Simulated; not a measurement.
# Cs2CuF6: a trial structure relaxed, part 2 of 4

Where does Cs2CuF6 go from the start given, structure reported for this formula (I4/mmm, No. 139)?

DFT PBE, scalar-relativistic, plane waves, PAW.

## (3) A loose first relaxation

input.yaml

```yaml
crystal:
  lattice:
    - [-3.1378, 3.1378, 4.4345]
    - [3.1378, -3.1378, 4.4345]
    - [3.1378, 3.1378, -4.4345]
  atoms:
    - { symbol: Cs, position: [0.75, 0.25, 0.5] }
    - { symbol: Cs, position: [0.25, 0.75, 0.5] }
    - { symbol: Cu, position: [0.0, 0.0, 0.0], spin: 0.57 }
    - { symbol: F, position: [0.199, 0.199, 0.0] }
    - { symbol: F, position: [0.801, 0.801, 0.0] }
    - { symbol: F, position: [0.197, 0.197, 0.394] }
    - { symbol: F, position: [0.197, 0.803, 0.0] }
    - { symbol: F, position: [0.803, 0.803, 0.606] }
    - { symbol: F, position: [0.803, 0.197, 0.0] }
basis:
  ecutwfc: 420
kpoints:
  mp_grid: { grid: [4, 4, 4] }
hamiltonian:
  xc: pbe
scf:
  occupations: { method: gaussian, width: 0.1 }
  lower_state_search: "off"
output:
  forces: true
  stress: true
  eigenvalues: true
  populations: true
magnetization:
  spin_polarized: true
relax:
  adjacent_minimum: "off"
  f_tol: 0.04
  max_steps: 70
  cell: { stress_tol: 0.4 }
```

The run is started by

```sh
$ dft run input.yaml --threads 1 --pin off --max-ram 2560MiB --backend cpu --events-out ev --progress --plain --runs-dir out
```

The log of the run:

```text
Warning: RAYON_NUM_THREADS=1 ignored (pool sized by the plan → 1); use --threads N
Engine: dft, aarch64-unknown-linux-gnu
Pseudopotentials: kind: paw
Pseudopotential: Cs, paw, valence charge 9, recommended cutoff 420 eV (normal), Cs.paw
Pseudopotential: Cu, paw, valence charge 19, recommended cutoff 420 eV (normal), Cu.paw
Pseudopotential: F, paw, valence charge 7, recommended cutoff 420 eV (normal), F.paw
Functional definition: PBE
  parameter kappa = 0.804
  parameter beta = 0.06672455060314922
  exchange = pbe_x(kappa = kappa, mu = beta*pi^2/3)
  correlation = pbe_c(beta = beta)
Crystal: 9 atoms, lattice volume = 174.645 Å³
Basis set: ecut = 420 eV, 3479 PW (Γ), exchange–correlation on 90×90×90 points (8 copies of the dense FFT grid, shifted against one another)
Bands: 49, of which v1, the nominal top of the filled ones, is band 40 counted from 1 (39 counted from 0)
Symmetry: 16 space group operations
Space group: I4/mmm (ITA 139), of the structure as read, at distance tolerance 5.6e-5 Å
Magnetic group: BNS 139.531 (UNI 1191), of the structure as read, at distance tolerance 5.6e-5 Å
k-points: 13 of 64
Non-local potential: Cs, projectors of the file, l = 0: 3, l = 1: 2, l = 2: 2, l = 3: 2
Non-local potential: Cu, projectors of the file, l = 0: 3, l = 1: 2, l = 2: 3, l = 3: 1
Non-local potential: F, projectors of the file, l = 0: 2, l = 1: 2, l = 2: 1
PAW form: soft (Blöchl's): semilocal exchange-correlation on the pseudo side does not see the compensation charge
PAW one-centre angular grid: Cs, 194 points (default); XC on 64 Gauss nodes
PAW one-centre angular grid: Cu, 590 points (default); XC on 64 Gauss nodes
PAW one-centre angular grid: F, 110 points (default); XC on 64 Gauss nodes
Initial density: superposition of atomic densities (chi_scale 0.1, normalization cell, long waves kept (reshape's long-wave potential 0.00 eV rms))
Starting moments: Σ|m| = 0.57 μB on 1 of 9 sites
Initial wavefunctions: pseudopotential atomic-orbital guess
Functional: x = pbe(κ = 0.804, μ = 0.2195149727645171), c = pbe(β = 0.06672455060314922)
SCF iter   1: F=—  HF=-22823.639710 eV  |F-HF|=—  |Δ(HF+E_count)|=         —  Δρ=7.54e-2 (↑5.57e-2 ↓7.54e-2)  dr2=2.35e1  dr2_m=2.97e-1  M=0.608 μB ∫|m|=0.612 μB  β_m=0.30  ethr=3.10e-3  ⟨swp⟩=6.8  Hψ=5158  notcnv=0  defer=36
preconditioner: auto → Kerker (q_TF=auto, 2.390 Å⁻¹)  [metal: Δε(μ)=0.009 eV  Ē_g=13.533 eV  σ=0.100 eV  W_gap=0.05  n_scr=50 (ndim 8)  ℏωp=23.7 eV  f_vac=0.125  D(μ)=7.80/eV (n_scr^D=64)]
spin=Collinear: Kerker preconditioning applied to the charge; magnetization (m = ρ↑ − ρ↓) channel mixes plain (no charge-response kernel on spin).
SCF iter   2: F=—  HF=-22819.634216 eV  |F-HF|=—  |Δ(HF+E_count)|=    4.01e0  Δρ=3.62e-2 (↑2.17e-2 ↓3.62e-2)  dr2=7.20e0  dr2_m=1.23e-1  M=0.989 μB ∫|m|=0.998 μB  β_m=1.00  ethr=3.10e-3  ⟨swp⟩=3.1  Hψ=2809  notcnv=0  defer=60
SCF iter   3: F=—  HF=-22818.955164 eV  |F-HF|=—  |Δ(HF+E_count)|=   6.79e-1  Δρ=1.74e-2 (↑1.61e-2 ↓1.74e-2)  dr2=3.75e0  dr2_m=6.70e-3  M=1.000 μB ∫|m|=1.033 μB  β_m=0.30  ethr=3.10e-3  ⟨swp⟩=2.0  Hψ=2462  notcnv=0  defer=60
SCF iter   4: F=—  HF=-22818.289312 eV  |F-HF|=—  |Δ(HF+E_count)|=   6.66e-1  Δρ=1.46e-2 (↑1.27e-2 ↓1.46e-2)  dr2=2.04e0  dr2_m=8.18e-3  M=1.000 μB ∫|m|=1.038 μB  β_m=1.00  ethr=3.10e-3  ⟨swp⟩=3.0  Hψ=2442  notcnv=0  defer=60
SCF iter   5: F=—  HF=-22817.265580 eV  |F-HF|=—  |Δ(HF+E_count)|=    1.02e0  Δρ=9.03e-3 (↑9.03e-3 ↓8.39e-3)  dr2=2.49e-1  dr2_m=8.77e-3  M=1.000 μB ∫|m|=1.044 μB  β_m=0.30  ethr=2.58e-3  ⟨swp⟩=3.1  Hψ=2505  notcnv=0  defer=70
SCF iter   6: F=—  HF=-22817.404069 eV  |F-HF|=—  |Δ(HF+E_count)|=   1.38e-1  Δρ=5.93e-3 (↑5.93e-3 ↓5.77e-3)  dr2=1.47e-1  dr2_m=4.22e-3  M=1.000 μB ∫|m|=1.046 μB  β_m=0.30  ethr=3.15e-4  ⟨swp⟩=2.0  Hψ=2444  notcnv=0  defer=70
SCF iter   7: F=—  HF=-22817.548149 eV  |F-HF|=—  |Δ(HF+E_count)|=   1.44e-1  Δρ=5.57e-3 (↑2.82e-3 ↓5.57e-3)  dr2=1.13e-1  dr2_m=4.32e-3  M=1.000 μB ∫|m|=1.047 μB  β_m=0.30  ethr=1.86e-4  ⟨swp⟩=2.0  Hψ=2302  notcnv=0  defer=70
SCF iter   8: F=—  HF=-22817.563148 eV  |F-HF|=—  |Δ(HF+E_count)|=   1.50e-2  Δρ=5.53e-3 (↑2.71e-3 ↓5.53e-3)  dr2=1.14e-1  dr2_m=4.70e-3  M=1.000 μB ∫|m|=1.048 μB  β_m=0.30  ethr=1.43e-4  ⟨swp⟩=2.2  Hψ=1879  notcnv=0  defer=70
SCF iter   9: F=—  HF=-22817.549436 eV  |F-HF|=—  |Δ(HF+E_count)|=   1.37e-2  Δρ=4.84e-3 (↑4.41e-3 ↓4.84e-3)  dr2=8.95e-2  dr2_m=6.96e-4  M=1.000 μB ∫|m|=1.051 μB  β_m=1.00  ethr=1.43e-4  ⟨swp⟩=2.0  Hψ=2279  notcnv=0  defer=70
SCF iter  10: F=—  HF=-22817.553620 eV  |F-HF|=—  |Δ(HF+E_count)|=   4.18e-3  Δρ=3.69e-3 (↑3.51e-3 ↓3.69e-3)  dr2=5.74e-2  dr2_m=3.75e-4  M=1.000 μB ∫|m|=1.052 μB  β_m=1.00  ethr=1.13e-4  ⟨swp⟩=1.0  Hψ=1288  notcnv=0  defer=70
SCF iter  11: F=—  HF=-22817.553007 eV  |F-HF|=—  |Δ(HF+E_count)|=   6.13e-4  Δρ=5.51e-3 (↑3.94e-3 ↓5.51e-3)  dr2=9.15e-2  dr2_m=2.94e-3  M=1.000 μB ∫|m|=1.052 μB  β_m=0.30  ethr=7.27e-5  ⟨swp⟩=2.2  Hψ=2130  notcnv=0  defer=70
SCF iter  12: F=—  HF=-22817.551998 eV  |F-HF|=—  |Δ(HF+E_count)|=   1.01e-3  Δρ=7.25e-4 (↑7.25e-4 ↓3.77e-4)  dr2=1.14e-3  dr2_m=2.03e-4  M=1.000 μB ∫|m|=1.054 μB  β_m=1.00  ethr=7.27e-5  ⟨swp⟩=2.0  Hψ=1797  notcnv=0  defer=70
SCF iter  13: F=—  HF=-22817.552753 eV  |F-HF|=—  |Δ(HF+E_count)|=   7.55e-4  Δρ=8.61e-4 (↑8.61e-4 ↓6.72e-4)  dr2=1.54e-3  dr2_m=2.14e-4  M=1.000 μB ∫|m|=1.054 μB  β_m=0.30  ethr=1.44e-6  ⟨swp⟩=2.0  Hψ=2261  notcnv=0  defer=70
SCF iter  14: F=—  HF=-22817.553646 eV  |F-HF|=—  |Δ(HF+E_count)|=   8.93e-4  Δρ=1.97e-4 (↑1.97e-4 ↓1.79e-4)  dr2=1.68e-4  dr2_m=9.04e-6  M=1.000 μB ∫|m|=1.054 μB  β_m=1.00  ethr=1.44e-6  ⟨swp⟩=2.4  Hψ=1893  notcnv=0  defer=70
SCF iter  15: F=—  HF=-22817.553848 eV  |F-HF|=—  |Δ(HF+E_count)|=   2.02e-4  Δρ=1.71e-4 (↑1.71e-4 ↓1.39e-4)  dr2=1.30e-4  dr2_m=4.99e-6  M=1.000 μB ∫|m|=1.054 μB  β_m=1.00  ethr=2.12e-7  ⟨swp⟩=2.0  Hψ=2231  notcnv=0  defer=70
SCF iter  16: F=—  HF=-22817.553869 eV  |F-HF|=—  |Δ(HF+E_count)|=   2.16e-5  Δρ=7.07e-5 (↑5.90e-5 ↓7.07e-5)  dr2=1.80e-5  dr2_m=2.23e-7  M=1.000 μB ∫|m|=1.054 μB  β_m=0.30  ethr=1.64e-7  ⟨swp⟩=2.1  Hψ=1971  notcnv=0  defer=70
Mixer restart at iter 16: flushing history
spin-set hold released at iteration 16 (settled: charge residual and site-moment steps within their bounds): the magnetisation degrees of freedom join the quasi-Newton model from the next iteration; the mixer history was flushed
SCF iter  17: F=—  HF=-22817.553971 eV  |F-HF|=—  |Δ(HF+E_count)|=   1.02e-4  Δρ=5.53e-5 (↑5.53e-5 ↓4.14e-5)  dr2=1.13e-5  dr2_m=3.76e-7  M=1.000 μB ∫|m|=1.054 μB  β_m=0.65  ethr=2.27e-8  ⟨swp⟩=1.0  Hψ=1204  notcnv=0  defer=70
SCF iter  18: F=—  HF=-22817.554000 eV  |F-HF|=—  |Δ(HF+E_count)|=   2.85e-5  Δρ=1.47e-4 (↑1.47e-4 ↓7.61e-5)  dr2=4.67e-5  dr2_m=4.74e-6  M=1.000 μB ∫|m|=1.055 μB  β_m=0.47  ethr=1.43e-8  ⟨swp⟩=2.0  Hψ=2244  notcnv=0  defer=70
SCF iter  19: F=—  HF=-22817.553994 eV  |F-HF|=—  |Δ(HF+E_count)|=   6.11e-6  Δρ=2.89e-5 (↑2.67e-5 ↓2.89e-5)  dr2=2.91e-6  dr2_m=7.29e-7  M=1.000 μB ∫|m|=1.055 μB  β_m=0.65  ethr=1.43e-8  ⟨swp⟩=2.0  Hψ=2244  notcnv=0  defer=70
SCF iter  20: F=—  HF=-22817.553994 eV  |F-HF|=—  |Δ(HF+E_count)|=   4.37e-7  Δρ=1.23e-5 (↑1.23e-5 ↓8.65e-6)  dr2=9.93e-7  dr2_m=6.26e-8  M=1.000 μB ∫|m|=1.055 μB  β_m=0.73  ethr=3.68e-9  ⟨swp⟩=2.1  Hψ=1789  notcnv=0  defer=70
SCF iter  21: F=—  HF=-22817.553994 eV  |F-HF|=—  |Δ(HF+E_count)|=   1.40e-7  Δρ=2.46e-5 (↑2.46e-5 ↓9.99e-6)  dr2=9.26e-7  dr2_m=2.10e-7  M=1.000 μB ∫|m|=1.055 μB  β_m=0.59  ethr=1.26e-9  ⟨swp⟩=2.3  Hψ=2010  notcnv=0  defer=70
SCF iter  22: F=—  HF=-22817.553994 eV  |F-HF|=—  |Δ(HF+E_count)|=   1.03e-7  Δρ=1.10e-5 (↑1.10e-5 ↓5.35e-6)  dr2=2.24e-7  dr2_m=5.51e-8  M=1.000 μB ∫|m|=1.055 μB  β_m=0.79  ethr=1.17e-9  ⟨swp⟩=2.1  Hψ=1665  notcnv=0  defer=70
SCF iter  23: F=—  HF=-22817.553994 eV  |F-HF|=—  |Δ(HF+E_count)|=   1.24e-8  Δρ=7.34e-6 (↑7.34e-6 ↓4.53e-6)  dr2=1.43e-7  dr2_m=1.91e-8  M=1.000 μB ∫|m|=1.055 μB  β_m=0.90  ethr=1.27e-10  ⟨swp⟩=11.3  Hψ=5183  notcnv=0
SCF iter  24: F=-22817.553994 eV  HF=-22817.553994 eV  |F-HF|=8.61e-9  |Δ(HF+E_count)|=   2.09e-8  Δρ=9.98e-7 (↑8.34e-7 ↓9.98e-7)  dr2=8.46e-9  dr2_m=5.34e-11  M=1.000 μB ∫|m|=1.055 μB  ethr=1.27e-10  ⟨swp⟩=4.1  Hψ=3995  notcnv=0
SCF 1 converged in 24 iterations: F = -22817.553994 eV  dr2 = 8.46e-9
relax step   1: F+E_penalty+E_count = -22817.55399422 eV  Δ(F+E_penalty+E_count) = +0.000e0 eV  max|allowed force component| = 2.123e0 eV/Å  Δτ_max = 0.0000 Å  P = +8.212 GPa  Ω = 174.645 Å³  (24 SCF iters, dr2 threshold 1.00e-7 eV, accepted)
[... from here on, the SCF cycles and remarks between the steps are left out ...]
relax step   2: F+E_penalty+E_count = -22817.94260228 eV  Δ(F+E_penalty+E_count) = -3.886e-1 eV  max|allowed force component| = 1.200e0 eV/Å  Δτ_max = 0.0091 Å  P = +3.162 GPa  Ω = 188.259 Å³  energy of the carried Pulay correction = -3.431e-2 eV  (10 SCF iters, dr2 threshold 9.00e-7 eV, accepted)
relax step   3: F+E_penalty+E_count = -22818.16964359 eV  Δ(F+E_penalty+E_count) = -2.270e-1 eV  max|allowed force component| = 1.766e-1 eV/Å  Δτ_max = 0.0638 Å  P = +0.713 GPa  Ω = 184.492 Å³  energy of the carried Pulay correction = -2.507e-2 eV  (11 SCF iters, dr2 threshold 9.00e-7 eV, accepted)
relax step   4: F+E_penalty+E_count = -22818.17265355 eV  Δ(F+E_penalty+E_count) = -3.010e-3 eV  max|allowed force component| = 2.634e-2 eV/Å  Δτ_max = 0.0051 Å  P = +0.057 GPa  Ω = 185.904 Å³  energy of the carried Pulay correction = -2.856e-2 eV  (8 SCF iters, dr2 threshold 9.00e-7 eV, accepted)
relax step   5: F+E_penalty+E_count = -22818.21770722 eV  Δ(F+E_penalty+E_count) = -4.505e-2 eV  max|allowed force component| = 2.818e-2 eV/Å  Δτ_max = 0.0000 Å  P = +0.533 GPa  Ω = 185.904 Å³  stress off target by 5.69e-1 GPa  SCF on the basis re-selected at this cell (its energy is not comparable with the rows above)  (9 SCF iters)
relax step   6: F+E_penalty+E_count = -22818.21514832 eV  Δ(F+E_penalty+E_count) = +2.559e-3 eV  max|allowed force component| = 3.862e-3 eV/Å  Δτ_max = 0.0095 Å  P = +0.147 GPa  Ω = 189.054 Å³  energy of the carried Pulay correction = -8.541e-3 eV  (9 SCF iters, dr2 threshold 8.10e-7 eV, accepted)
relax step   7: F+E_penalty+E_count = -22818.22377966 eV  Δ(F+E_penalty+E_count) = -8.631e-3 eV  max|allowed force component| = 4.254e-3 eV/Å  Δτ_max = 0.0000 Å  P = +0.176 GPa  Ω = 189.054 Å³  stress off target by 2.14e-1 GPa  SCF on the basis re-selected at this cell (its energy is not comparable with the rows above)  (8 SCF iters)
basis re-selected at this cell: Δ(F+E_penalty+E_count) = -8.631e-3 eV, ΔP = +0.029 GPa vs the last step (what re-selecting the basis moved, of the pressure what is left beyond the Pulay correction that the steps carried, after the strain that the cell walked since its last selection, with what the two solves' SCF thresholds leave and, on support functions, any second-order correction that the steps lacked; it is no measure of the basis error at this ecutwfc). This SCF's stress stands 2.14e-1 GPa from its target on what of the cell is left free (relax.cell.stress_tol is 4.00e-1 GPa) and its largest allowed force component is 4.25e-3 eV/Å (relax.f_tol is 4.00e-2 eV/Å): within both
SCF converged after 8 iterations
Magnetization: 1.0000 μB (40.0000 up, 39.0000 down)
Absolute magnetization: 1.0617 μB (∫|ρ↑−ρ↓|, with the PAW one-centre terms)
Spin contamination: 0.0054 ħ² per cell (⟨S²⟩ above its minimum at these occupations)
Per-site moments (μB) at R_I (Å): [(0.00038067323598059167, 1.3370340287035907), (0.00038067323598076856, 1.3370340287035907), (0.5009988427285242, 0.7637551271192413), (0.09497664419166606, 0.7719392320915609), (0.09497664419166593, 0.7719392320915609), (0.0683256581970084, 0.7637551271192413), (0.0683256581970085, 0.7637551271192413), (0.06832565819700849, 0.7637551271192413), (0.0683256581970085, 0.7637551271192413)]
Free energy (F): -22818.223780 eV
Harris-Foulkes:  -22818.223780 eV  (|F-HF|=1.19e-9)
Internal energy: -22818.175238 eV  (E = F + TS)
E sigma→0 (E₀):  -22818.199509 eV
Entropy (-TS):   -0.048542 eV (-5.394 meV/atom)
Fermi energy:    1.295019 eV
--- Per-component energies (eV) ---
  E_band       = -1034.452041
  E_kinetic    = 1809.823902
  E_local      = -13288.676110  (includes V_loc(G=0)·N_el)
  E_nonlocal   = 867.921451
  E_hartree    = 5700.369994
  E_xc         = -916.421238
  E_vxc        = -981.110817  (∫ρ·V_xc dr)
  E_paw        = -12973.876165  (= ΣΔE_a)
  E_vpaw       = -843.162579  (= ΣTr[D̂ρ^β])
  E_aug_tail   = 0.012385  (compensation charges beyond the density's cutoff)
  E_ewald      = -4017.329456
  E_smearing   = -0.048542  (= −TS)
  E_closure    = 0.000000  (closes the sum)
  Σ components = -22818.223780   (vs F -22818.223780, Δ=0.00e0)
--- Forces (eV/Å), atoms counted from 1 ---
  atom   1  Cs     0.00000000    -0.00000000     0.00000000
  atom   2  Cs    -0.00000000    -0.00000000     0.00000000
  atom   3  Cu     0.00000000     0.00000000     0.00000000
  atom   4  F      0.00000000    -0.00000000     0.00425369
  atom   5  F      0.00000000    -0.00000000    -0.00425369
  atom   6  F     -0.00043595    -0.00043595     0.00000000
  atom   7  F      0.00043595    -0.00043595    -0.00000000
  atom   8  F      0.00043595     0.00043595     0.00000000
  atom   9  F     -0.00043595     0.00043595    -0.00000000
  max |Σ_I F_I| component: 1.73e-18 eV/Å
--- Stress (GPa, compression-positive) ---
        0.157010       0.000000       0.000000
        0.000000       0.157010       0.000000
        0.000000       0.000000       0.213661
  P = ⅓ Tr σ = 0.1759 GPa (1.759 kbar)
--- Band table (eV; the first three rows and the last of 26) ---
  k-point 0 ↑: bands = ["-113.0577", "-70.3628", "-70.3628", "-70.2877", "-19.9797", "-19.4367", "-19.4367", "-19.3280", "-19.3025", "-19.2333", "-16.5703", "-16.5500", "-4.0929", "-4.0849", "-4.0658", "-4.0658", "-4.0017", "-3.5479", "-3.5297", "-3.5297", "-3.3748", "-2.7250", "-2.6519", "-2.6519", "-1.8085", "-1.8085", "-1.7307", "-0.2667", "-0.2273", "-0.2273", "-0.0782", "-0.0396", "-0.0396", "0.1175", "0.1607", "0.1607", "0.2806", "0.3309", "0.3309", "1.3306", "1.3613", "7.6914", "9.2773", "9.2959", "9.9226", "9.9226", "9.9340", "12.0548", "12.0548"]
[... 3 lines left out ...]
--- Relaxed structure (5 steps of the walk, 5 accepted, 2 SCFs on fresh bases) ---
  F+E_penalty+E_count = -22818.22377966 eV   max|allowed force component| = 4.254e-3 eV/Å   (the final SCF, on the basis selected at the relaxed cell)
  cell:  # Å, volume = 189.0536 Å³
    - [-3.2145423793511503, 3.2145423793511503, 4.573898886574789]
    - [3.2145423793511503, -3.2145423793511503, 4.573898886574789]
    - [3.2145423793511503, 3.2145423793511503, -4.573898886574789]
  atoms:
    - { symbol: Cs, position: [0.75, 0.25000000000000006, 0.5] }
    - { symbol: Cs, position: [0.25000000000000006, 0.75, 0.5] }
    - { symbol: Cu, position: [-1.4054239038497838e-20, 1.3026234835164498e-21, 3.071372504402906e-20] }
    - { symbol: F, position: [0.2045703109950987, 0.2045703109950987, 3.071372504402959e-20] }
    - { symbol: F, position: [0.7954296890049013, 0.7954296890049013, 3.0713725044029604e-20] }
    - { symbol: F, position: [0.20364138242736995, 0.20364138242736995, 0.4072827648547399] }
    - { symbol: F, position: [0.2036413824273699, 0.79635861757263, 0.0] }
    - { symbol: F, position: [0.7963586175726302, 0.7963586175726302, 0.5927172351452601] }
    - { symbol: F, position: [0.79635861757263, 0.2036413824273699, 0.0] }
--- Löwdin populations: 9 sites ---
  site symbol       q [e]    m [muB]
     0     Cs      8.1240    -0.0004
     1     Cs      8.1240    -0.0004
     2     Cu     17.2636     0.4406
     3      F      7.5358     0.1129
     4      F      7.5358     0.1129
     5      F      7.5216     0.0823
     6      F      7.5216     0.0823
     7      F      7.5216     0.0823
     8      F      7.5216     0.0823
  spilling = 0.004186 (of n_electrons = 79.000000)
```

It took 1.9 min on 1 thread of Arm Neoverse V2, shared host; peak memory 0.59 GiB.

Step by step:

| step | energy from step 1 (eV/cell) | largest force component (eV/Å) | pressure (GPa) | volume (Å³) |
| --- | --- | --- | --- | --- |
| 1 | 0.0000 | 2.1234 | 8.21 | 174.64 |
| 2 | -0.3886 | 1.2000 | 3.16 | 188.26 |
| 3 | -0.6156 | 0.1766 | 0.71 | 184.49 |
| 4 | -0.6187 | 0.0263 | 0.06 | 185.90 |
| 5 | -0.6637 | 0.0282 | 0.53 | 185.90 |
| 6 | -0.6612 | 0.0039 | 0.15 | 189.05 |
| 7 | -0.6698 | 0.0043 | 0.18 | 189.05 |

Step 1 is the start. Steps 5, 7 each repeat the geometry before them on a plane-wave basis chosen anew, so the energy can jump there without any move. The walk judges its steps with a correction for the finite basis (Pulay term) that this column leaves out, so accepted steps can climb here and lower ones be refused.

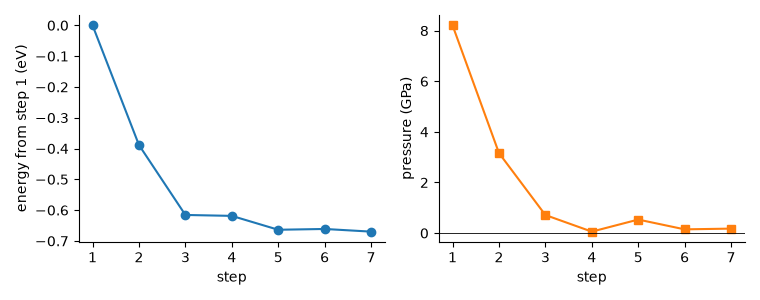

Energy and pressure along the relaxation.

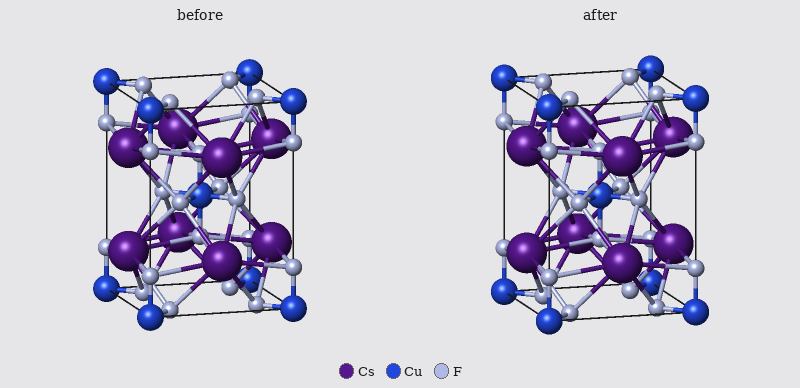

The structure before (left) and after (right) the relaxation, drawn at the same scale.

Lengths and angles in the start's conventional setting:

|  | before | after | change |
| --- | --- | --- | --- |
| a (Å) | 6.276 | 6.429 | +2.4 % |
| b (Å) | 6.276 | 6.429 | +2.4 % |
| c (Å) | 8.869 | 9.148 | +3.1 % |
| volume (Å³/atom) | 19.40 | 21.01 | +8.3 % |
| shortest distance (Å) | 1.748 | 1.852 | +5.9 % |
| space group (0.01 Å) | I4/mmm | I4/mmm | same |

The run keeps the 16 symmetry operations of the start, so it could not have lowered the symmetry.

Site by site:

```
atom  moment in the atom's sphere (μB)  Löwdin electrons
 Cs1                              0.00              8.12
 Cs2                              0.00              8.12
 Cu3                              0.50             17.26
  F4                              0.09              7.54
  F5                              0.09              7.54
  F6                              0.07              7.52
  F7                              0.07              7.52
  F8                              0.07              7.52
  F9                              0.07              7.52
```

The Löwdin counts miss 0.33 of the 79 electrons, which the atomic orbitals do not span, so they are no charges.

(Part 2 of 4 ends here.)
